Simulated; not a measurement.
# AsH2Se (quartet): correlated methods under varied settings at distance As1–Se2 = 4.377 Å

Aim: run AsH2Se (quartet) at one geometry under a spread of methods and options, and see what each costs and gives.

Method: the settings change from run to run; program: unnamed code, Gaussian basis.

30 further runs of the same task are left out: 27 that didn't finish, 3 set aside as unsound or not needed.

### 1 What is computed

The geometry derives from a PBE0/def2-TZVP stationary point (not a proven minimum). One bond is set to the value named and the two fragments are kept rigid. No spin-orbit coupling is included. The filled d shell of As, Se may be among the frozen orbitals whatever the setting's name suggests; the logs give the count.

4 atoms, charge 0, spin multiplicity 4.

Atoms are counted from 1 here; the program's logs count them from 0.

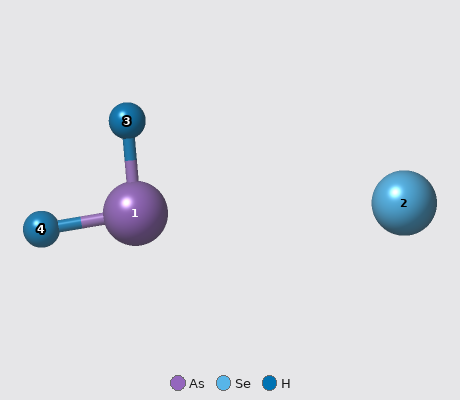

The structure; colours as in the key; atoms are numbered from 1 in the order of the file.

As a file:

```xyz
4
AsH2Se
As    0.0001   -0.3368    0.6878
Se    0.0001   -0.2856   -3.6889
H     0.0001    1.1773    0.7779
H    -0.0003   -0.5549    2.2231
```

### 2 BCCD(T)/cc-pVDZ

Contents of in.yaml:

```yaml
crystal:
  periodic: [false, false, false]
  atoms:
    - {symbol: As, position_ang: [0.000122, -0.336821, 0.687833]}
    - {symbol: Se, position_ang: [0.000082, -0.285566, -3.688867]}
    - {symbol: H, position_ang: [0.000055, 1.177272, 0.777887]}
    - {symbol: H, position_ang: [-0.000259, -0.554886, 2.223147]}
basis:
  gaussian: {orbitals: cc-pVDZ}
magnetization: {spin_polarized: true, initial_magnetization: 3}
hamiltonian: {xc: {name: PBE0}}
correlation: {method: bccd_t, electrons: outside_noble_gas}
```

Run with:

```bash
$ dft run in.yaml --threads 1 --pin off --events-out ev --progress --plain --max-ram 2393MiB
```

Standard output, shortened:

```text
Functional definition: PBE0
  name "PBE0"
  cite "Adamo & Barone, J. Chem. Phys. 110, 6158 (1999) doi:10.1063/1.478522"
  cite "Perdew, Burke & Ernzerhof, Phys. Rev. Lett. 77, 3865 (1996) doi:10.1103/PhysRevLett.77.3865"
  parent pbe
[...]
745 factors; integrals over basis functions are off by at most 1.2e-3 eV
[...]
mean field -126203.95879794 eV, -4637.9099417084 hartree, gradient 5.4e-9 eV, S^2 3.756348; 4 other end points of the search recorded, 0 dependent functions left out
28 core orbitals not correlated: weight in the atoms' cores, before any rotation towards them, 1.000 or more for the frozen orbitals, at most 0.000 for the correlated occupied ones
reference -126127.32652972 eV, -4635.0937577947 hartree; 8, 5 occupied and 28, 31 virtual orbitals, 745 factors
second order -4.76644202 eV of doubles, -0.14262637 eV of singles
cycle   1  -5.64388942 eV  change   -7.4e-1 eV  update   5.8e-2
[...]
cycle  20  -5.88860730 eV  change   -1.2e-5 eV  update   1.4e-6
perturbative correction -0.09587137 eV, -0.0035232078 hartree
Total energy: -126133.31100839 eV, -4635.3136833293 hartree
```

Run time: 23 s. Hardware: 1 thread of Arm Neoverse V2, shared host.

From the report: ⟨S²⟩ of the determinant 3.756 (pure quartet: 3.75); correlation -5.9845 eV; largest double amplitude 0.06.

### 3 BCCD(T) on UHF/cc-pVDZ

Changes to in.yaml since step 2:

```diff
@@ -10,3 +10,2 @@
 magnetization: {spin_polarized: true, initial_magnetization: 3}
-hamiltonian: {xc: {name: PBE0}}
 correlation: {method: bccd_t, electrons: outside_noble_gas}
```

Launched as before.

Standard output, shortened:

```text
Functional definition: HF
  name "HF"
  cite "Fock, Z. Phys. 61, 126 (1930) doi:10.1007/BF01340294"
  parent pbe
[...]
745 factors; integrals over basis functions are off by at most 1.2e-3 eV
[...]
mean field -126127.70896399 eV, -4635.1078119949 hartree, gradient 1.0e-6 eV, S^2 3.768675; 14 other end points of the search recorded, 0 dependent functions left out
determinant -126127.70896399 eV, -4635.1078119949 hartree, with singles and doubles -126133.42903266 eV, -4635.3180206414 hartree
determinant -126127.70103086 eV, -4635.1075204577 hartree, with singles and doubles -126133.42176394 eV, -4635.3177535208 hartree
determinant -126127.68015256 eV, -4635.1067531943 hartree, with singles and doubles -126133.40535113 eV, -4635.3171503612 hartree
determinant -126124.76158112 eV, -4634.9994976724 hartree, with singles and doubles -126130.53971411 eV, -4635.2118401431 hartree
[...]
determinant -126127.70896399 eV, -4635.1078119949 hartree, with singles and doubles -126133.42906061 eV, -4635.3180216684 hartree
determinant -126127.70103086 eV, -4635.1075204577 hartree, with singles and doubles -126133.42176036 eV, -4635.3177533891 hartree
determinant -126127.68015256 eV, -4635.1067531943 hartree, with singles and doubles -126133.40534747 eV, -4635.3171502266 hartree
28 core orbitals not correlated: weight in the atoms' cores, before any rotation towards them, 1.000 or more for the frozen orbitals, at most 0.000 for the correlated occupied ones
reference -126127.70896399 eV, -4635.1078119949 hartree; 8, 5 occupied and 28, 31 virtual orbitals, 745 factors
second order -4.63057809 eV of doubles, -0.00000000 eV of singles
cycle   1  -5.71717489 eV  change    2.9e-3 eV  update   1.7e-3
[...]
cycle  12  -5.71678224 eV  change   -1.6e-5 eV  update   1.2e-5
perturbative correction -0.09612032 eV, -0.0035323566 hartree
Total energy: -126133.52186655 eV, -4635.3214322240 hartree
```

Wall time 36 s (1 thread of Arm Neoverse V2, shared host).

From the report: ⟨S²⟩ of the determinant 3.769 (pure quartet: 3.75); correlation -5.8129 eV; largest double amplitude 0.06.

### 4 NEVPT2(3,5)/STO-3G

Changes to in.yaml since step 3:

```diff
@@ -8,4 +8,5 @@
 basis:
-  gaussian: {orbitals: cc-pVDZ}
-magnetization: {spin_polarized: true, initial_magnetization: 3}
-correlation: {method: bccd_t, electrons: outside_noble_gas}
+  gaussian: {orbitals: STO-3G}
+magnetization: {spin_polarized: false, initial_magnetization: 3}
+correlation: {method: sc_nevpt2, electrons: outside_noble_gas, active_space: {window: {electrons: 3, orbitals: 5}}}
+accuracy: high
```

Launched as before.

Standard output, shortened:

```text
Functional definition: HF
  name "HF"
  cite "Fock, Z. Phys. 61, 126 (1930) doi:10.1007/BF01340294"
  parent pbe
[...]
436 factors; integrals over basis functions are off by at most 1.3e-8 eV
[...]
mean field -124735.18610006 eV, -4583.9335406314 hartree, gradient 1.2e-8 eV, S^2 3.750000; 8 other end points of the search recorded, 0 dependent functions left out
reference -124735.18610006 eV, -4583.9335406314 hartree; 36, 33 occupied and 2, 5 virtual orbitals, 436 factors
state -124735.18610006 eV, -4583.9335406314 hartree
state -124735.18610006 eV, -4583.9335406314 hartree; corrected -124735.79709245 eV, -4583.9559941874 hartree
Total energy: -124735.79709245 eV, -4583.9559941874 hartree
```

Run time: 2.1 s. Hardware: 1 thread of Arm Neoverse V2, shared host.

From the report: 10 determinants; active occupations 1.00, 1.00, 1.00, 0.00, 0.00.

### 5 CCSDTQ/STO-3G

Changes to in.yaml since step 4:

```diff
@@ -9,4 +9,4 @@
   gaussian: {orbitals: STO-3G}
-magnetization: {spin_polarized: false, initial_magnetization: 3}
-correlation: {method: sc_nevpt2, electrons: outside_noble_gas, active_space: {window: {electrons: 3, orbitals: 5}}}
-accuracy: high
+magnetization: {spin_polarized: true, initial_magnetization: 3}
+hamiltonian: {xc: {name: PBE}}
+correlation: {method: ccsdtq, electrons: outside_noble_gas}
```

Same command.

Standard output, shortened:

```text
Functional definition: PBE
  name "PBE"
  cite "Perdew, Burke & Ernzerhof, Phys. Rev. Lett. 77, 3865 (1996) doi:10.1103/PhysRevLett.77.3865"
  parent pbe
[...]
422 factors; integrals over basis functions are off by at most 4.1e-8 eV
[...]
mean field -124782.76871863 eV, -4585.6821696112 hartree, gradient 7.9e-11 eV, S^2 3.751640; 9 other end points of the search recorded, 0 dependent functions left out
28 core orbitals not correlated: weight in the atoms' cores, before any rotation towards them, 0.987 or more for the frozen orbitals, at most 0.003 for the correlated occupied ones
reference -124734.78464285 eV, -4583.9187873510 hartree; 8, 5 occupied and 2, 5 virtual orbitals, 422 factors
second order -0.75329155 eV of doubles, -0.08229407 eV of singles
cycle   1  -1.09239283 eV  change   -2.6e-1 eV  update   4.5e-2
[...]
cycle  13  -1.24530869 eV  change   4.2e-10 eV  update   2.2e-7
Total energy: -124736.02995153 eV, -4583.9645516011 hartree
```

Run time: 39 s. Hardware: 1 thread of Arm Neoverse V2, shared host.

From the report: ⟨S²⟩ of the determinant 3.752 (pure quartet: 3.75); correlation -1.2453 eV; T1 0.029; largest double amplitude 0.08. The orbitals are Kohn-Sham ones, so correlation energy and T1 don't compare with those on Hartree-Fock orbitals.

### 6 CCSD(T) on ROHF/STO-3G

Changes to in.yaml since step 5:

```diff
@@ -9,4 +9,5 @@
   gaussian: {orbitals: STO-3G}
-magnetization: {spin_polarized: true, initial_magnetization: 3}
-hamiltonian: {xc: {name: PBE}}
-correlation: {method: ccsdtq, electrons: outside_noble_gas}
+magnetization: {spin_polarized: false, initial_magnetization: 3}
+correlation: {method: ccsd_t, electrons: outside_noble_gas, diis_vectors: 4}
+scf: {lower_state_search: full}
+output: {forces: true}
```

Same command.

Standard output, shortened:

```text
Functional definition: HF
  name "HF"
  cite "Fock, Z. Phys. 61, 126 (1930) doi:10.1007/BF01340294"
  parent pbe
[...]
371 factors; integrals over basis functions are off by at most 1.9e-5 eV
[...]
mean field -124735.18603571 eV, -4583.9335382667 hartree, gradient 5.5e-10 eV, S^2 3.750000; 21 other end points of the search recorded, 0 dependent functions left out
[...]
determinant -124735.18603571 eV, -4583.9335382667 hartree, with singles and doubles -124736.37053843 eV, -4583.9770679387 hartree
determinant -124735.18416690 eV, -4583.9334695892 hartree, with singles and doubles -124736.36893626 eV, -4583.9770090601 hartree
determinant -124735.16215048 eV, -4583.9326605006 hartree, with singles and doubles -124736.34694009 eV, -4583.9762007157 hartree
determinant -124731.71533139 eV, -4583.8059922355 hartree, with singles and doubles -124732.80428950 eV, -4583.8460107077 hartree
[...]
28 core orbitals not correlated: weight in the atoms' cores, before any rotation towards them, 0.993 or more for the frozen orbitals, at most 0.004 for the correlated occupied ones
reference -124735.18603571 eV, -4583.9335382667 hartree; 8, 5 occupied and 2, 5 virtual orbitals, 371 factors
second order -0.73390632 eV of doubles, -0.02107105 eV of singles
cycle   1  -1.18491732 eV  change    8.4e-7 eV  update   1.8e-6
[...]
cycle  68  -1.18491635 eV  change  -8.8e-11 eV  update   1.5e-9
perturbative correction -0.00129443 eV, -0.0000475696 hartree
[...]
Total energy: -124736.37224649 eV, -4583.9771307088 hartree
Atom 0 at     0.000122    -0.336821     0.687833 Å, force    -0.000203     0.059698     0.775663 eV/Å
Atom 1 at     0.000082    -0.285566    -3.688867 Å, force     0.000001    -0.001465     0.009109 eV/Å
Atom 2 at     0.000055     1.177272     0.777887 Å, force    -0.000049    -0.482079     0.255253 eV/Å
Atom 3 at    -0.000259    -0.554886     2.223147 Å, force     0.000251     0.423846    -1.040025 eV/Å
Dipole moment:    -0.000037     0.116508     0.140937 e Å
```

Wall time 8.5 s (1 thread of Arm Neoverse V2, shared host).

From the report: correlation -1.1862 eV; T1 0.010; largest double amplitude 0.08.

### 7 CASSCF(13,8)/cc-pVDZ

Changes to in.yaml since step 6:

```diff
@@ -8,6 +8,4 @@
 basis:
-  gaussian: {orbitals: STO-3G}
+  gaussian: {orbitals: cc-pVDZ, point_charges: [{charge: -1.00, position_ang: [4.422, 0.370, -0.406]}]}
 magnetization: {spin_polarized: false, initial_magnetization: 3}
-correlation: {method: ccsd_t, electrons: outside_noble_gas, diis_vectors: 4}
-scf: {lower_state_search: full}
-output: {forces: true}
+correlation: {active_space: {window: {electrons: 13, orbitals: 8}}}
```

Launched as before.

Standard output:

```text
Functional definition: HF
  name "HF"
  cite "Fock, Z. Phys. 61, 126 (1930) doi:10.1007/BF01340294"
  parent pbe
  exchange = exact_x
  correlation = 0
745 factors; integrals over basis functions are off by at most 1.2e-3 eV
mean field evaluation 1: about -126126.9305 eV, gradient 8.2e0 eV
mean field evaluation 2: about -126126.9314 eV, gradient 8.2e0 eV
mean field evaluation 4: about -126127.5727 eV, gradient 9.0e-1 eV
mean field evaluation 8: about -126127.5842 eV, gradient 3.5e-2 eV
mean field evaluation 16: about -126127.5852 eV, gradient 1.9e-6 eV
mean field evaluation 32: about -126127.5851 eV, gradient 1.3e-2 eV
mean field evaluation 64: about -126127.5730 eV, gradient 1.8e-1 eV
mean field -126127.58517290 eV, -4635.1032627563 hartree, gradient 1.9e-6 eV, S^2 3.750000; 8 other end points of the search recorded, 0 dependent functions left out
reference -126127.58517290 eV, -4635.1032627563 hartree; 36, 33 occupied and 28, 31 virtual orbitals, 745 factors
state -126127.58593426 eV, -4635.1032907357 hartree
Total energy: -126127.58593426 eV, -4635.1032907357 hartree
```

Wall time 23 s (1 thread of Arm Neoverse V2, shared host).

From the report: 56 determinants; active occupations 2.00, 2.00, 2.00, 2.00, 2.00, 1.00, 1.00, 1.00.

### 8 MRCISD+Q(15,9)/STO-3G

Contents of in.yaml:

```yaml
crystal:
  periodic: [false, false, false]
  atoms:
    - {symbol: As, position_ang: [0.000122, -0.336821, 0.687833]}
    - {symbol: Se, position_ang: [0.000082, -0.285566, -3.688867]}
    - {symbol: H, position_ang: [0.000055, 1.177272, 0.777887]}
    - {symbol: H, position_ang: [-0.000259, -0.554886, 2.223147]}
basis:
  gaussian: {orbitals: STO-3G, point_charges: [{charge: 1.00, position_ang: [3.139, -0.315, 0.151]}]}
magnetization: {spin_polarized: false, initial_magnetization: 3}
correlation: {method: fic_mrcisd_q, electrons: valence, active_space: {window: {electrons: 15, orbitals: 9}}}
accuracy: high
```

Same command.

Standard output, shortened:

```text
Functional definition: HF
  name "HF"
  cite "Fock, Z. Phys. 61, 126 (1930) doi:10.1007/BF01340294"
  parent pbe
[...]
436 factors; integrals over basis functions are off by at most 1.3e-8 eV
[...]
mean field -124735.30565234 eV, -4583.9379340967 hartree, gradient 4.1e-8 eV, S^2 3.750000; 8 other end points of the search recorded, 0 dependent functions left out
reference -124735.30565234 eV, -4583.9379340967 hartree; 36, 33 occupied and 2, 5 virtual orbitals, 436 factors
state -124735.30618761 eV, -4583.9379537676 hartree
contracted CI cycle   1: correlation 0.00000000 eV, 0.0000000000 hartree, residual 6.12e0 eV
contracted CI cycle   2: correlation -1.12827849 eV, -0.0414634696 hartree, residual 1.24e0 eV
contracted CI cycle   3: correlation -1.17422990 eV, -0.0431521528 hartree, residual 3.84e-1 eV
contracted CI cycle   4: correlation -1.17819672 eV, -0.0432979307 hartree, residual 1.23e-1 eV
[...]
contracted CI cycle   8: correlation -1.17855931 eV, -0.0433112558 hartree, residual 6.58e-4 eV
contracted CI cycle   9: correlation -1.17855932 eV, -0.0433112563 hartree, residual 3.33e-4 eV
contracted CI cycle  10: correlation -1.17855933 eV, -0.0433112565 hartree, residual 2.96e-4 eV
contracted CI cycle  11: correlation -1.17855934 eV, -0.0433112568 hartree, residual 2.55e-4 eV
contracted CI cycle  12: correlation -1.17855934 eV, -0.0433112568 hartree, residual 1.05e-4 eV
contracted CI cycle  13: correlation -1.17855934 eV, -0.0433112569 hartree, residual 4.67e-5 eV
contracted CI cycle  14: correlation -1.17855934 eV, -0.0433112569 hartree, residual 3.80e-5 eV
contracted CI cycle  15: correlation -1.17855934 eV, -0.0433112569 hartree, residual 1.86e-5 eV
state -124735.30618761 eV, -4583.9379537676 hartree; corrected -124736.53225367 eV, -4583.9830108643 hartree
WARN: 6 active orbitals are nearly empty or full. The corrections depend on them more than the energy does, and are more stable in an active space without them
Total energy: -124736.53225367 eV, -4583.9830108643 hartree
```

It took 9 s on 1 thread of Arm Neoverse V2, shared host; peak memory 0.42 GiB.

From the report: 84 determinants; active occupations 2.00, 2.00, 2.00, 2.00, 2.00, 2.00, 1.00, 1.00, 1.00. The report marks this result as in doubt.

### 9 HF/cc-pVDZ

Contents of in.yaml:

```yaml
crystal:
  periodic: [false, false, false]
  atoms:
    - {symbol: As, position_ang: [0.000122, -0.336821, 0.687833]}
    - {symbol: Se, position_ang: [0.000082, -0.285566, -3.688867]}
    - {symbol: H, position_ang: [0.000055, 1.177272, 0.777887]}
    - {symbol: H, position_ang: [-0.000259, -0.554886, 2.223147]}
basis:
  gaussian: {orbitals: cc-pVDZ}
magnetization: {spin_polarized: false, initial_magnetization: 3}
hamiltonian: {xc: hf}
output: {orbitals: {seedname: orbitals}}
```

Same command.

Standard output:

```text
Functional definition: HF
  name "HF"
  cite "Fock, Z. Phys. 61, 126 (1930) doi:10.1007/BF01340294"
  parent pbe
  exchange = exact_x
  correlation = 0
745 factors; integrals over basis functions are off by at most 1.2e-3 eV
mean field evaluation 1: about -126126.9384 eV, gradient 8.0e0 eV
mean field evaluation 2: about -126126.9393 eV, gradient 8.0e0 eV
mean field evaluation 4: about -126127.4847 eV, gradient 8.1e-1 eV
mean field evaluation 8: about -126127.4929 eV, gradient 5.4e-4 eV
mean field evaluation 16: about -126127.4940 eV, gradient 5.4e-2 eV
mean field evaluation 32: about -126127.5007 eV, gradient 1.5e-5 eV
mean field evaluation 64: about -126127.4872 eV, gradient 3.0e-2 eV
mean field evaluation 96: about -126127.4720 eV, gradient 6.3e-2 eV
mean field evaluation 128: about -126127.4912 eV, gradient 1.8e-1 eV
mean field -126127.50069830 eV, -4635.1001583719 hartree, gradient 7.2e-6 eV, S^2 3.750000; 3 other end points of the search recorded, 0 dependent functions left out
reference -126127.50069830 eV, -4635.1001583719 hartree; 36, 33 occupied and 28, 31 virtual orbitals, 745 factors
Total energy: -126127.50069830 eV, -4635.1001583719 hartree
```

It took 5.5 s on 1 thread of Arm Neoverse V2, shared host.

### 10 CISD/def2-SVP

Changes to in.yaml since step 9:

```diff
@@ -8,5 +8,5 @@
 basis:
-  gaussian: {orbitals: cc-pVDZ}
+  gaussian: {orbitals: def2-SVP, fitting: {mean_field: def2-universal-jkfit}}
 magnetization: {spin_polarized: false, initial_magnetization: 3}
-hamiltonian: {xc: hf}
-output: {orbitals: {seedname: orbitals}}
+correlation: {active_space: {ras: {orbitals: [5, 3, 38], electrons: 13, max_holes: 2, max_particles: 2}, fixed_orbitals: true}}
+accuracy: high
```

Same command.

Standard output:

```text
Functional definition: HF
  name "HF"
  cite "Fock, Z. Phys. 61, 126 (1930) doi:10.1007/BF01340294"
  parent pbe
  exchange = exact_x
  correlation = 0
568 factors; integrals over basis functions are off by at most 4.0e-1 eV
mean field evaluation 1: about -126112.9125 eV, gradient 8.2e0 eV
mean field evaluation 2: about -126113.4087 eV, gradient 2.7e0 eV
mean field evaluation 4: about -126113.4536 eV, gradient 2.0e-1 eV
mean field evaluation 8: about -126113.4539 eV, gradient 2.9e-3 eV
mean field evaluation 16: about -126113.4539 eV, gradient 1.7e-6 eV
mean field evaluation 32: about -126113.4530 eV, gradient 1.6e0 eV
mean field evaluation 64: about -126113.4616 eV, gradient 6.4e-2 eV
mean field -126113.46198256 eV, -4634.5842450844 hartree, gradient 7.0e-9 eV, S^2 3.750000; 8 other end points of the search recorded, 0 dependent functions left out
reference -126113.46198256 eV, -4634.5842450844 hartree; 36, 33 occupied and 38, 41 virtual orbitals, 568 factors
state -126119.01436659 eV, -4634.7882914339 hartree
Total energy: -126119.01436659 eV, -4634.7882914339 hartree
```

Run time: 28 s. Hardware: 1 thread of Arm Neoverse V2, shared host.

From the report: 477,174 determinants.

### 11 The runs in one table

Where basis and cores are those of an earlier UCCSDT(Q)/cc-pVDZ run (-126133.5470 eV), and the state is the same kind, the miss against it is given. † marks a result that the program doubts.

```
                                          level         correlated  functions   energy (eV)  from UCCSDT(Q) (meV)   time
             BCCD(T)/cc-pVDZ (on PBE0 orbitals)  outside noble gas         64  -126133.3110                 235.9   23 s
                         BCCD(T) on UHF/cc-pVDZ  outside noble gas         64  -126133.5219                  25.1   36 s
                             NEVPT2(3,5)/STO-3G  outside noble gas         38  -124735.7971                        2.1 s
                CCSDTQ/STO-3G (on PBE orbitals)  outside noble gas         38  -124736.0300                         39 s
                         CCSD(T) on ROHF/STO-3G  outside noble gas         38  -124736.3722                        8.5 s
   CASSCF(13,8)/cc-pVDZ (beside a point charge)                            64  -126127.5859                         23 s
MRCISD+Q(15,9)/STO-3G (beside a point charge) †            valence         38  -124736.5323                          9 s
                                     HF/cc-pVDZ                            64  -126127.5007                6046.3  5.5 s
                                  CISD/def2-SVP  outside noble gas         74  -126119.0144                         28 s
```

### 12 Results

```
quantity                                  value
    runs                                      9
quickest              NEVPT2(3,5)/STO-3G, 2.1 s
 slowest  CCSDTQ/STO-3G (on PBE orbitals), 39 s
```

What this shows: Total energies in different bases, with other cores or another treatment of relativity can't be set against each other. CCSDTQ/STO-3G (on PBE orbitals) took 18 times as long as NEVPT2(3,5)/STO-3G; the jobs differ in more than the method. Among the correlated runs with a miss given, it spans +25 to +236 meV. Hartree-Fock, CASSCF and CASCI lack dynamic correlation by design. Cores frozen from Kohn-Sham orbitals shift the total energy.
